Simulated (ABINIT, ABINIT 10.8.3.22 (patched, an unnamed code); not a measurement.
# A GW run on KI (Pm-3m) in ABINIT, with inputs changed

A base run on KI (Pm-3m), then changed inputs.

Main program and level: ABINIT 10.8.3.22 (patched build); LDA and many-body steps on it, plane waves.

## (1) The starting structure

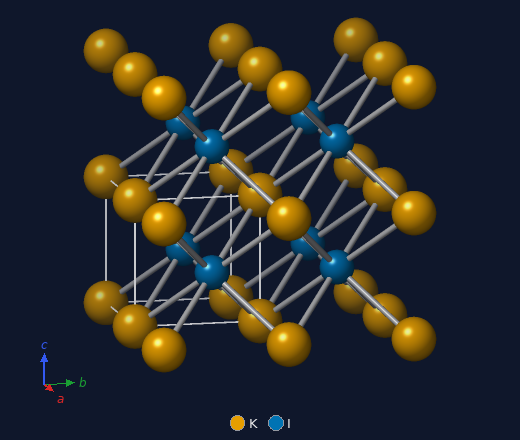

The cell as given, slightly off an axis (potassium orange, iodine blue). 2×2×2 cells are drawn. Some periodic images of atoms are drawn too.

Structure file:

```cif
data_structure
_symmetry_space_group_name_H-M 'P 1'
_symmetry_Int_Tables_number 1
_cell_length_a 4.2912
_cell_length_b 4.2912
_cell_length_c 4.2912
_cell_angle_alpha 90.000
_cell_angle_beta 90.000
_cell_angle_gamma 90.000
_cell_volume 79.02
loop_
_atom_site_label
_atom_site_type_symbol
_atom_site_fract_x
_atom_site_fract_y
_atom_site_fract_z
_atom_site_occupancy
K1 K 0.00000 0.00000 0.00000 1
I2 I 0.50000 0.50000 0.50000 1
```

The cell and positions are those that the Materials Project relaxed with its own functionals (PBE, PBE+U or r2SCAN), kept fixed. This is not the form that KI usually takes at ambient conditions. Spin-orbit coupling is left out unless a step names it.

## (2) Screening, 2×2×2 mesh, 60 bands, screening to 114.3 eV

This step: ABINIT 10.8.3.22 (patched build); RPA screening on LDA, plane waves, norm-conserving pseudopotentials.

The RPA dielectric matrix is built and inverted for each q.

The input, run.abi:

```
acell 3*1.0 Angstrom
rprim 
  4.291196660000 0.000000000000 0.000000000000
  0.000000000000 4.291196660000 0.000000000000
  0.000000000000 0.000000000000 4.291196660000
ntypat 2
znucl 19 53
natom 2
typat 1 2
xred 
  0.000000000000 0.000000000000 0.000000000000
  0.500000000000 0.500000000000 0.500000000000
pp_dirpath "pseudos"
pseudos "K.upf, I.upf"
ecut 32
ngkpt 2 2 2
nshiftk 1
shiftk 0 0 0
kptopt 1
chksymbreak 0
istwfk *1
occopt 1
irdwfk 1
optdriver 3
nband 60
ecuteps 4.2
inclvkb 2
awtr 1
symchi 1
indata_prefix "in"
outdata_prefix "out"
tmpdata_prefix "tmp"
```

Run with:

```
$ abinit run.abi > log
```

Output:

```text
.Version 10.8.3.22 of ABINIT. v10.8.2 released Aug 2026.

 Symmetries : space group Pm -3 m (#221); Bravais cP (primitive cubic)
[... echo of the input left out ...]
== DATASET  1 ==================================================================
-   mpi_nproc: 1, omp_nthreads: -1 (-1 if OMP is not activated)

--- !DatasetInfo
iteration_state: {dtset: 1, }
dimensions: {natom: 2, nkpt: 4, mband: 60, nsppol: 1, nspinor: 1, nspden: 1, mpw: 4636, }
cutoff_energies: {ecut:  32.0, pawecutdg:  -1.0, }
electrons: {nelect:   1.60000000E+01, charge:   0.00000000E+00, occopt:   1.00000000E+00, tsmear:   1.00000000E-02, }

 SCREENING: Calculation of the susceptibility and dielectric matrices

 Based on a program developped by R.W. Godby, V. Olevano, G. Onida, and L. Reining.
 Incorporated in ABINIT by V. Olevano, G.-M. Rignanese, and M. Torrent.
.Using double precision arithmetic ; gwpc =  8

[... cell and pseudopotentials left out ...]
--------------------------------------------------------------------------------

 ==== K-mesh for the wavefunctions ====
 Number of points in the irreducible wedge :     4
[... list of points left out ...]
 Together with 48 symmetry operations and time-reversal symmetry
 yields     8 points in the full Brillouin Zone.

 ==== Q-mesh for the screening function ====
 Number of points in the irreducible wedge :     4
[... list of points left out ...]
 Together with 48 symmetry operations and time-reversal symmetry
 yields     8 points in the full Brillouin Zone.

 setmesh: FFT mesh size selected  =    27x   27x   27
          total number of points  =        19683

 vcoul_init : cutoff-mode = AUXILIARY_FUNCTION
 q-points for optical limit:   1
     1)      0.000010    0.000020    0.000030

- screening: taking advantage of time-reversal symmetry
- Maximum band index for partially occupied states nbvw = 8
- Remaining bands to be divided among processors   nbcw = 52
- Number of bands treated by each node ~52

 Number of electrons calculated from density =   16.0000; Expected =   16.0000
 average of density, n =  0.030005
 r_s =    1.9964
 omega_plasma =   16.7090 [eV]

 calculating chi0 at frequencies [eV] :
  1    0.000000E+00    0.000000E+00
  2    0.000000E+00    1.670897E+01

--------------------------------------------------------------------------------
  q-point number  1        q = ( 0.000000, 0.000000, 0.000000) [r.l.u.]
--------------------------------------------------------------------------------
[... chi0 elements left out ...]
 For q-point:  0.000010 0.000020 0.000030
  dielectric constant =   4.5375
  dielectric constant without local fields =   5.4722

  Average fulfillment of the sum rule on Im[epsilon] for q-point    1 :     67.13  [%]
[... wings left out ...]
  q-point number  2        q = ( 0.500000, 0.000000, 0.000000) [r.l.u.]
--------------------------------------------------------------------------------
[... chi0 elements left out ...]
  Average fulfillment of the sum rule on Im[epsilon] for q-point    2 :     76.66  [%]

 [... 2 further q-points ...]
```

Elapsed: 5.8 s, on 1 MPI rank of Arm Neoverse V2, shared host; peak memory 0.16 GiB.

This step gave:

```yaml
eps_infinity_with_local_fields_on_this_mesh_along_the_program_s_q_direction: 4.537
the_same_without_local_fields: 5.472
plasma_frequency: 16.71 eV
plane_waves_in_the_screening_matrix: 203
```

Local fields lower ε∞ by 17 %. On a Γ-centred mesh this coarse the value itself is usually too large, while a short band sum pulls it down.

## (3) Base

The self-energy is evaluated for the states that the input lists, and the levels follow from it, in one-shot runs by the linearised quasiparticle equation.

This step: G0W0 on LDA, plane waves, norm-conserving pseudopotentials.

Changes to run.abi since step 2:

```diff
@@ -23,8 +23,17 @@
 irdwfk 1
-optdriver 3
+optdriver 4
 nband 60
+gwcalctyp 0
+ecutsigx 32
+symsigma 1
+nkptgw 2
+kptgw 
+  0.5000000000 0.5000000000 0.0000000000
+  0.0000000000 0.0000000000 0.0000000000
+bdgw 
+  6 10
+  6 11
 ecuteps 4.2
-inclvkb 2
-awtr 1
-symchi 1
+irdscr 1
+ppmodel 1
 indata_prefix "in"
```

Run with:

```
$ abinit run.abi > log
```

Output:

```text
.Version 10.8.3.22 of ABINIT. v10.8.2 released Aug 2026.

 Symmetries : space group Pm -3 m (#221); Bravais cP (primitive cubic)
[... echo of the input left out ...]
== DATASET  1 ==================================================================
-   mpi_nproc: 1, omp_nthreads: -1 (-1 if OMP is not activated)

--- !DatasetInfo
iteration_state: {dtset: 1, }
dimensions: {natom: 2, nkpt: 4, mband: 60, nsppol: 1, nspinor: 1, nspden: 1, mpw: 4636, }
cutoff_energies: {ecut:  32.0, pawecutdg:  -1.0, }
electrons: {nelect:   1.60000000E+01, charge:   0.00000000E+00, occopt:   1.00000000E+00, tsmear:   1.00000000E-02, }

 SIGMA: Calculation of the GW corrections

 Based on a program developped by R.W. Godby, V. Olevano, G. Onida, and L. Reining.
 Incorporated in ABINIT by V. Olevano, G.-M. Rignanese, and M. Torrent.
.Using double precision arithmetic ; gwpc =  8

[... cell and pseudopotentials left out ...]
--------------------------------------------------------------------------------

 ==== K-mesh for the wavefunctions ====
 Number of points in the irreducible wedge :     4
[... list of points left out ...]
 Together with 48 symmetry operations and time-reversal symmetry
 yields     8 points in the full Brillouin Zone.

 ==== Q-mesh for screening function ====
 Number of points in the irreducible wedge :     4
[... list of points left out ...]
 Together with 48 symmetry operations and time-reversal symmetry
 yields     8 points in the full Brillouin Zone.

 vcoul_init : cutoff-mode = AUXILIARY_FUNCTION
 q-points for optical limit:   1
     1)      0.000010    0.000020    0.000030
 setmesh: FFT mesh size selected  =    45x   45x   45
          total number of points  =        91125

 Number of electrons calculated from density =   16.0000; Expected =   16.0000
 average of density, n =  0.030005
 r_s =    1.9964
 omega_plasma =   16.7090 [eV]

 === KS Band Gaps ===
  >>>> For spin  1
   Minimum direct gap =   3.3522 [eV], located at k-point      :   0.0000  0.0000  0.0000
   Fundamental gap    =   2.9838 [eV], Top of valence bands at :   0.5000  0.5000  0.0000
                                       Bottom of conduction at :   0.0000  0.0000  0.0000
 SIGMA fundamental parameters:
 PLASMON POLE MODEL  1
 number of plane-waves for SigmaX                 4625
 number of plane-waves for SigmaC and W            203
 number of plane-waves for wavefunctions          4625
 number of bands                                    60
 number of independent spin polarizations            1
 number of spinorial components                      1
 number of k-points in IBZ                           4
 number of q-points in IBZ                           4
 number of symmetry operations                      48
 number of k-points in BZ                            8
 number of q-points in BZ                            8
 number of frequencies for dSigma/dE                 9
 frequency step for dSigma/dE [eV]                0.25
 number of omega for Sigma on real axis              0
 max omega for Sigma on real axis  [eV]           0.00
 zcut for avoiding poles [eV]                     0.10

 EPSILON^-1 parameters (SCR file):
 dimension of the eps^-1 matrix on file            203
 dimension of the eps^-1 matrix used               203
 number of plane-waves for wavefunctions          4625
 number of bands                                    60
 number of q-points in IBZ                           4
 number of frequencies                               2
 number of real frequencies                          1
 number of imag frequencies                          1

 matrix elements of self-energy operator (all in [eV])

 Perturbative Calculation

--- !SelfEnergy_ee
iteration_state: {dtset: 1, }
kpoint     : [   0.500,    0.500,    0.000, ]
spin       : 1
KS_gap     :    3.663
QP_gap     :    5.549
Delta_QP_KS:    1.886
data: !SigmaeeData |
     Band     E0 <VxcDFT>   SigX SigC(E0)      Z dSigC/dE  Sig(E)    E-E0       E
        6  -0.429 -10.326 -13.514   1.953   0.840  -0.191 -11.363  -1.037  -1.465
        7  -0.429 -10.326 -13.514   1.953   0.840  -0.191 -11.363  -1.037  -1.465
        8   1.313 -11.349 -14.380   2.001   0.804  -0.243 -12.177  -0.828   0.485
        9   4.976  -7.412  -3.047  -3.096   0.834  -0.200  -6.354   1.058   6.034
       10   6.804  -8.569  -3.617  -3.162   0.831  -0.204  -7.082   1.487   8.290

--- !SelfEnergy_ee
iteration_state: {dtset: 1, }
kpoint     : [   0.000,    0.000,    0.000, ]
spin       : 1
KS_gap     :    3.352
QP_gap     :    5.313
Delta_QP_KS:    1.961
data: !SigmaeeData |
     Band     E0 <VxcDFT>   SigX SigC(E0)      Z dSigC/dE  Sig(E)    E-E0       E
        6   0.944 -11.106 -14.169   1.982   0.804  -0.244 -11.975  -0.869   0.075
        7   0.944 -11.106 -14.169   1.982   0.804  -0.244 -11.975  -0.869   0.075
        8   0.944 -11.106 -14.169   1.982   0.804  -0.244 -11.975  -0.869   0.075
        9   4.297  -7.545  -3.043  -3.193   0.834  -0.199  -6.453   1.092   5.389
       10   5.876  -7.801  -3.166  -3.111   0.833  -0.201  -6.532   1.269   7.145
       11   5.876  -7.801  -3.166  -3.111   0.833  -0.201  -6.532   1.269   7.145

== END DATASET(S) ==============================================================
================================================================================

 -outvars: echo values of variables after computation  --------
           etotal      0.0000000000E+00
            nband          60
             nkpt           4
          spgroup         221
 [... the other variables as echoed above ...]

 Calculation completed.
```

Elapsed: 7.5 s, on 1 MPI rank; peak memory 0.18 GiB.

Numbers from this step:

```
G0W0 gap on the points computed              : 4.904 eV
starting gap on the mesh                     : 2.984 eV
k of the valence top                         : 0.5, 0.5, 0
k of the conduction bottom                   : 0, 0, 0
Z at the valence top                         : 0.804
Z at the conduction bottom                   : 0.834
least direct G0W0 gap on the computed points : 5.314 eV
```

The gap on the mesh goes from 2.98 eV to 4.90 eV, a correction of +1.92 eV.

[end of part 1 of 2]

[Paths, hosts, dates, memory and timing lines, banners, echoed tables and standing remarks are left out of the program output.]

[Logs are printed without paths, hosts, clocks, repeated set-up lines and the standing remarks that a program may print on its own settings, such as how far it seeks lower states.]

[Runs of the session that timed out or met a known fault of the program may be left out.]

[Hosts, paths, dates, database ids (printed as entryN), source tags and the programs' standing remarks are cut or masked in the printed files.]

[G0W0 gaps are taken among the corrected bands and points alone; a level outside them can change the order at an edge.]

[Where the unnamed code stands beside ABINIT at settings called matched, ABINIT's density can come from a denser mesh and the files from another edition; pairs whose starting gaps differed by over 0.03 eV were left out, so agreement reads better than it is.]
